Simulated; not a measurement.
# TiO2: a scan of the volume, part 2 of 2

This session on TiO2 sets out to follow energy and moments against volume.

DFT PBE, scalar-relativistic, plane waves, PAW. The steps go on from the part before.

## Step 6: V/V0 = 1.3, start: large parallel starting moments

Input file input.yaml:

```yaml
crystal:
  lattice:
    - [2.9533462489, -2.9540240039, 0.0]
    - [2.9533462489, 2.9540240039, 0.0]
    - [-2.8742169907, 0.0, 5.2350154844]
  atoms:
    - { symbol: Ti, position: [0.13411, 0.86589, 0.25], spin: 2.5 }
    - { symbol: Ti, position: [0.86589, 0.13411, 0.75], spin: 2.5 }
    - { symbol: O, position: [0.331221, 0.088755, 0.667149] }
    - { symbol: O, position: [0.668779, 0.911245, 0.332851] }
    - { symbol: O, position: [0.911245, 0.668779, 0.832851] }
    - { symbol: O, position: [0.088755, 0.331221, 0.167149] }
basis:
  ecutwfc: 420
kpoints:
  mp_grid: { grid: [8, 8, 6] }
hamiltonian:
  xc: pbe
scf:
  occupations: { method: gaussian, width: 0.02 }
output:
  forces: true
  stress: true
  eigenvalues: true
  populations: true
magnetization:
  spin_polarized: true
```

Command:

```console
$ dft run input.yaml --threads 1 --pin off --max-ram 2560MiB --backend cpu --events-out ev --progress --plain --runs-dir out
```

Standard output:

```text
Warning: where an SCF of this run starts from atoms to list the orders of its open shells, Ti (sites 0, 1, from 0) starts with 2.00 μB on its 3d shell, in the place of the 2.50 μB that the deck gives it: its open shells can hold no more by Hund's first rule. To start from spheres of the given moment, type scf.initial_density.shell_occupations: []
Warning: RAYON_NUM_THREADS=1 ignored (pool sized by the plan → 1); use --threads N
Engine: dft, aarch64-unknown-linux-gnu
Pseudopotentials: kind: paw
Pseudopotential: Ti, paw, valence charge 12, recommended cutoff 420 eV (normal), Ti.paw
Pseudopotential: O, paw, valence charge 6, recommended cutoff 420 eV (normal), O.paw
Functional definition: PBE
  parameter kappa = 0.804
  parameter beta = 0.06672455060314922
  exchange = pbe_x(kappa = kappa, mu = beta*pi^2/3)
  correlation = pbe_c(beta = beta)
Crystal: 6 atoms, lattice volume = 91.343 Å³
Basis set: ecut = 420 eV, 1741 PW (Γ), exchange–correlation on 60×60×80 points (8 copies of the dense FFT grid, shifted against one another)
Bands: 33, of which v1, the nominal top of the filled ones, is band 24 counted from 1 (23 counted from 0)
Symmetry: 4 space group operations
Space group: C2/c (ITA 15), of the structure as read, at distance tolerance 4.5e-5 Å
Magnetic group: BNS 15.85 (UNI 92), of the structure as read, at distance tolerance 4.5e-5 Å
k-points: 114 of 384
Non-local potential: Ti, projectors of the file, l = 0: 3, l = 1: 2, l = 2: 3, l = 3: 1
Non-local potential: O, projectors of the file, l = 0: 2, l = 1: 2, l = 2: 1
PAW form: soft (Blöchl's): semilocal exchange-correlation on the pseudo side does not see the compensation charge
PAW one-centre angular grid: Ti, 590 points (default); XC on 64 Gauss nodes
PAW one-centre angular grid: O, 110 points (default); XC on 64 Gauss nodes
Initial density: superposition of atomic densities (chi_scale 0.1, normalization cell, long waves kept (reshape's long-wave potential 0.01 eV rms))
Starting moments: Σ|m| = 5 μB on 2 of 6 sites
Initial wavefunctions: pseudopotential atomic-orbital guess
Functional: x = pbe(κ = 0.804, μ = 0.2195149727645171), c = pbe(β = 0.06672455060314922)
iter 1 solved again at ethr=2.13e-3 eV; its pass at ethr=3.10e-3 eV (dr2=1.02e0 eV) is discarded
SCF iter   1: F=—  HF=-7275.741161 eV  |F-HF|=—  |Δ(HF+E_count)|=         —  Δρ=6.78e-2 (↑6.42e-2 ↓6.78e-2)  dr2=1.02e0  dr2_m=3.36e0  M=0.000 μB ∫|m|=0.579 μB  β_m=0.30  ethr=2.13e-3  ⟨swp⟩=1.0  Hψ=38992  notcnv=0
Mixer restart at iter 1: flushing history
preconditioner: auto → Resta (q_TF=auto, 2.451 Å⁻¹)  ε∞=7.9  [insulator: Δε(μ)=1.133 eV  Ē_g=8.346 eV  σ=0.020 eV  W_gap=1.00  n_scr=30 (ndim 8)  ℏωp=22.0 eV  f_vac=0.044  D(μ)=0.00/eV (n_scr^D=0)  ε∞_Penn≈7.9]
spin=Collinear: Resta preconditioning applied to the charge; magnetization (m = ρ↑ − ρ↓) channel mixes plain (no charge-response kernel on spin).
SCF iter   2: F=—  HF=-7275.251042 eV  |F-HF|=—  |Δ(HF+E_count)|=   4.90e-1  Δρ=4.87e-2 (↑4.61e-2 ↓4.87e-2)  dr2=6.39e-1  dr2_m=1.71e0  M=0.000 μB ∫|m|=0.480 μB  β_m=0.65  ethr=2.13e-3  ⟨swp⟩=2.0  Hψ=9576  notcnv=0
SCF iter   3: F=—  HF=-7274.793228 eV  |F-HF|=—  |Δ(HF+E_count)|=   4.58e-1  Δρ=4.49e-3 (↑4.49e-3 ↓2.92e-3)  dr2=5.42e-2  dr2_m=4.76e-3  M=0.000 μB ∫|m|=0.130 μB  β_m=0.82  ethr=1.33e-3  ⟨swp⟩=2.0  Hψ=12284  notcnv=0
SCF iter   4: F=—  HF=-7274.810204 eV  |F-HF|=—  |Δ(HF+E_count)|=   1.70e-2  Δρ=3.78e-3 (↑2.25e-3 ↓3.78e-3)  dr2=3.21e-2  dr2_m=7.75e-4  M=0.000 μB ∫|m|=0.051 μB  β_m=0.78  ethr=1.13e-4  ⟨swp⟩=2.4  Hψ=13720  notcnv=0  defer=306
SCF iter   5: F=—  HF=-7274.815087 eV  |F-HF|=—  |Δ(HF+E_count)|=   4.88e-3  Δρ=1.16e-3 (↑1.16e-3 ↓7.99e-4)  dr2=4.12e-3  dr2_m=6.69e-5  M=0.000 μB ∫|m|=0.013 μB  β_m=0.79  ethr=6.69e-5  ⟨swp⟩=2.0  Hψ=12023  notcnv=0  defer=307
SCF iter   6: F=—  HF=-7274.817716 eV  |F-HF|=—  |Δ(HF+E_count)|=   2.63e-3  Δρ=2.57e-4 (↑2.43e-4 ↓2.57e-4)  dr2=3.02e-4  dr2_m=3.53e-6  M=0.000 μB ∫|m|=0.002 μB  β_m=0.89  ethr=8.59e-6  ⟨swp⟩=2.0  Hψ=12103  notcnv=0  defer=327
SCF iter   7: F=—  HF=-7274.818388 eV  |F-HF|=—  |Δ(HF+E_count)|=   6.71e-4  Δρ=8.76e-5 (↑8.76e-5 ↓7.57e-5)  dr2=1.55e-5  dr2_m=1.52e-6  M=0.000 μB ∫|m|=0.002 μB  β_m=0.86  ethr=6.29e-7  ⟨swp⟩=2.0  Hψ=11158  notcnv=0  defer=327
SCF iter   8: F=—  HF=-7274.819087 eV  |F-HF|=—  |Δ(HF+E_count)|=   6.99e-4  Δρ=3.46e-5 (↑2.38e-5 ↓3.46e-5)  dr2=1.53e-6  dr2_m=3.67e-7  M=0.000 μB ∫|m|=0.001 μB  β_m=0.93  ethr=3.22e-8  ⟨swp⟩=2.0  Hψ=12990  notcnv=0  defer=327
SCF iter   9: F=—  HF=-7274.819089 eV  |F-HF|=—  |Δ(HF+E_count)|=   2.50e-6  Δρ=4.87e-6 (↑4.45e-6 ↓4.87e-6)  dr2=4.28e-8  dr2_m=4.93e-9  M=0.000 μB ∫|m|=0.000 μB  β_m=0.95  ethr=3.19e-9  ⟨swp⟩=2.0  Hψ=10874  notcnv=0  defer=327
SCF iter  10: F=—  HF=-7274.819089 eV  |F-HF|=—  |Δ(HF+E_count)|=   1.15e-7  Δρ=2.97e-6 (↑2.97e-6 ↓2.27e-6)  dr2=3.22e-8  dr2_m=2.52e-10  M=0.000 μB ∫|m|=0.000 μB  β_m=0.98  ethr=8.92e-11  ⟨swp⟩=2.4  Hψ=11701  notcnv=0  defer=327
SCF iter  11: F=-7274.819089 eV  HF=-7274.819089 eV  |F-HF|=1.16e-8  |Δ(HF+E_count)|=   1.56e-8  Δρ=1.76e-6 (↑1.71e-6 ↓1.76e-6)  dr2=1.41e-8  dr2_m=2.57e-12  M=0.000 μB ∫|m|=0.000 μB  ethr=6.71e-11  ⟨swp⟩=3.8  Hψ=25693  notcnv=0
SCF 1 converged in 11 iterations: F = -7274.819089 eV  dr2 = 1.41e-8
WARN: the starting moments were not kept: the SCF closed with an absolute magnetisation of 1.0e-6 μB, where they sum to 5 μB in size (2 sites). That is at most 0.1 of that sum. Measured as dr2_m measures the in/out step, that magnetisation stands 1.2e-13 eV from none, at or under the dr2_threshold of 1.0e-7 eV: it is no larger than a step whose dr2_m would equal this threshold. The system may hold no moment; this SCF shows only that its start led to no more than that. To try another start: raise the starting moments (crystal.atoms[].spin, magnetization.per_species, magnetization.initial_magnetization, or on a non-collinear deck that types none of these the spinor_matrix: blocks that start its atoms; where the total moment is fixed, keep their sum and leave initial_magnetization as it is; typed ones take the place of any that the run laid by itself, positive ones on a crystal's lanthanoids without a Hubbard term where scf.initial_density.shell_occupations: [] is typed) or, if the notice of its spin-set hold's release reads "site moments contracting" or "site moments show no strong build", lengthen the hold (scf.mixing.spin_hold: { on: { confirm: 4 } }). Each may lead to a state that holds a moment. A second SCF, from the converged charge density, with the starting moments and any scf.initial_density.shell_occupations laid on it anew, would have followed, and was not run: the deck does not ask for one (magnetization.retry_lost_moments is false, the default). To let it run, set magnetization.retry_lost_moments: true and run the deck again, where that key's refused combinations let it; where memory then withholds it, that run's warning says so.
SCF converged after 11 iterations
Magnetization: 0.0000 μB (24.0000 up, 24.0000 down)
Absolute magnetization: 0.0000 μB (∫|ρ↑−ρ↓|, with the PAW one-centre terms)
Spin contamination: 0.0000 ħ² per cell (⟨S²⟩ above its minimum at these occupations)
Per-site moments (μB) at R_I (Å): [(1.029970766383248e-7, 0.870433790997342), (1.0299707658531527e-7, 0.870433790997342), (-7.495283208171219e-8, 0.870433790997342), (-7.495283209648543e-8, 0.870433790997342), (-7.49528322625882e-8, 0.870433790997342), (-7.495283223676413e-8, 0.8704337909973422)]
Free energy (F): -7274.819089 eV
Harris-Foulkes:  -7274.819089 eV  (|F-HF|=1.16e-8)
Internal energy: -7274.819089 eV  (E = F + TS)
E sigma→0 (E₀):  -7274.819089 eV
Fermi energy:    4.713099 eV
--- Per-component energies (eV) ---
  E_band       = -615.271602
  E_kinetic    = 1211.452211
  E_local      = -3992.817405  (includes V_loc(G=0)·N_el)
  E_nonlocal   = 196.283474
  E_hartree    = 1525.030726
  E_xc         = -483.247109
  E_vxc        = -610.976802  (∫ρ·V_xc dr)
  E_paw        = -2716.966656  (= ΣΔE_a)
  E_vpaw       = -469.287176  (= ΣTr[D̂ρ^β])
  E_aug_tail   = 0.009641  (compensation charges beyond the density's cutoff)
  E_ewald      = -3014.563970
  E_smearing   = -0.000000  (= −TS)
  E_closure    = 0.000000  (closes the sum)
  Σ components = -7274.819089   (vs F -7274.819089, Δ=0.00e0)
--- Forces (eV/Å), atoms counted from 1 ---
  atom   1  Ti    -0.00000000    -0.17940813     0.00000000
  atom   2  Ti     0.00000000     0.17940813    -0.00000000
  atom   3  O      0.15980734    -0.22533374    -1.10353625
  atom   4  O     -0.15980734     0.22533374     1.10353625
  atom   5  O     -0.15980734    -0.22533374     1.10353625
  atom   6  O      0.15980734     0.22533374    -1.10353625
  max |Σ_I F_I| component: 2.22e-16 eV/Å
--- Stress (GPa, compression-positive) ---
      -30.602538       0.000000      -1.452155
        0.000000     -30.561016      -0.000000
       -1.452155      -0.000000     -31.800855
  P = ⅓ Tr σ = -30.9881 GPa (-309.881 kbar)
--- Band table (eV; the first three rows and the last of 228) ---
  k-point 0 ↑: bands = ["-53.4631", "-53.4487", "-29.6524", "-29.5710", "-29.5701", "-29.5559", "-29.5479", "-29.5287", "-12.6515", "-12.0012", "-11.9431", "-11.6841", "0.8559", "0.8600", "1.0578", "1.3009", "2.2797", "2.4056", "2.4056", "3.1745", "3.1754", "3.2729", "3.7105", "3.7155", "5.4441", "5.8548", "6.5272", "6.5395", "6.6057", "6.6142", "7.0119", "7.1349", "7.2240"]
  k-point 1 ↑: bands = ["-53.4621", "-53.4496", "-29.6447", "-29.5729", "-29.5726", "-29.5561", "-29.5460", "-29.5339", "-12.6101", "-12.0612", "-11.9114", "-11.7018", "0.8658", "0.8698", "1.0967", "1.2194", "2.4173", "2.4362", "2.4604", "3.0813", "3.0826", "3.1585", "3.7547", "3.7590", "5.4705", "5.8261", "6.4626", "6.4744", "6.6764", "6.6844", "6.9028", "7.1598", "7.2576"]
  k-point 2 ↑: bands = ["-53.4595", "-53.4523", "-29.6239", "-29.5772", "-29.5759", "-29.5672", "-29.5426", "-29.5397", "-12.4970", "-12.1848", "-11.8637", "-11.7481", "0.8863", "0.8892", "1.1381", "1.1549", "2.5166", "2.5228", "2.6974", "2.8942", "2.8980", "2.9565", "3.8155", "3.8179", "5.5434", "5.7486", "6.4093", "6.4167", "6.7390", "6.7516", "6.8375", "7.0307", "7.4495"]
  k-point 113 ↓: bands = ["-53.4552", "-53.4552", "-29.6314", "-29.6314", "-29.5790", "-29.5790", "-29.5389", "-29.5389", "-11.8895", "-11.8895", "-11.7635", "-11.7635", "0.3708", "0.3708", "0.6833", "0.6833", "1.2761", "1.2761", "1.9839", "1.9839", "2.3984", "2.3984", "3.9555", "3.9555", "6.1359", "6.1359", "6.4430", "6.4430", "7.1632", "7.1632", "8.2514", "8.2514", "9.0121"]
--- Löwdin populations: 6 sites ---
  site symbol       q [e]    m [muB]
     0     Ti     10.5370     0.0000
     1     Ti     10.5370     0.0000
     2      O      6.6844    -0.0000
     3      O      6.6844    -0.0000
     4      O      6.6844    -0.0000
     5      O      6.6844    -0.0000
  spilling = 0.003921 (of n_electrons = 48.000000)
```

It took 51 s on 1 thread of Arm Neoverse V2, shared host; peak memory 0.69 GiB.

Read-out: -1212.4698 eV/atom at zero smearing, pressure -30.99 GPa, largest force 1.138 eV/Å and a gap of 1.46 eV on the mesh. The moments have vanished. The log warns that the starting moments were lost.

## Step 7: What the volume changes

The cell is scaled evenly at fixed fractional positions; V0 is the volume of the base cell. Start: large parallel starting moments.

| V/V0 | energy above the lowest (meV/atom) | pressure (GPa) |
| --- | --- | --- |
| 1.06 | 0.00 | -11.9 |
| 1.12 | 69.4 | -19.3 |
| 1.20 | 203 | -26.0 |
| 1.30 | 414 | -31.0 |

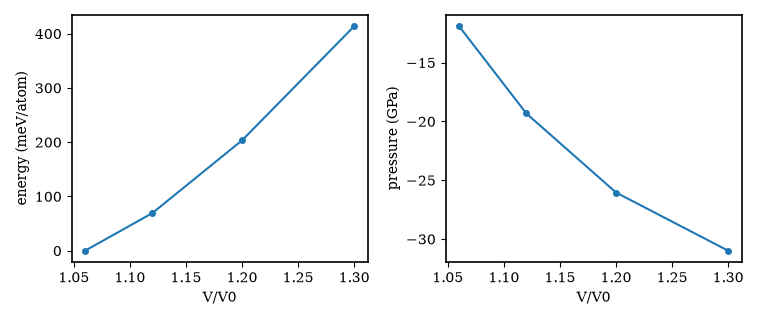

Energy above the lowest point and pressure against volume.

## Step 8: Outcome

This closing draws on all 2 parts.

```
                                             quantity        value
lowest point, start “large parallel starting moments”  V/V0 = 1.06
```

What this shows: For the start “large parallel starting moments” the lowest point lies at V/V0 = 1.06, the smallest volume tried; all points are expanded cells, and the minimum lies below them. From this start no run keeps a moment; that shows where this start leads, and other orders were not tried at these volumes.
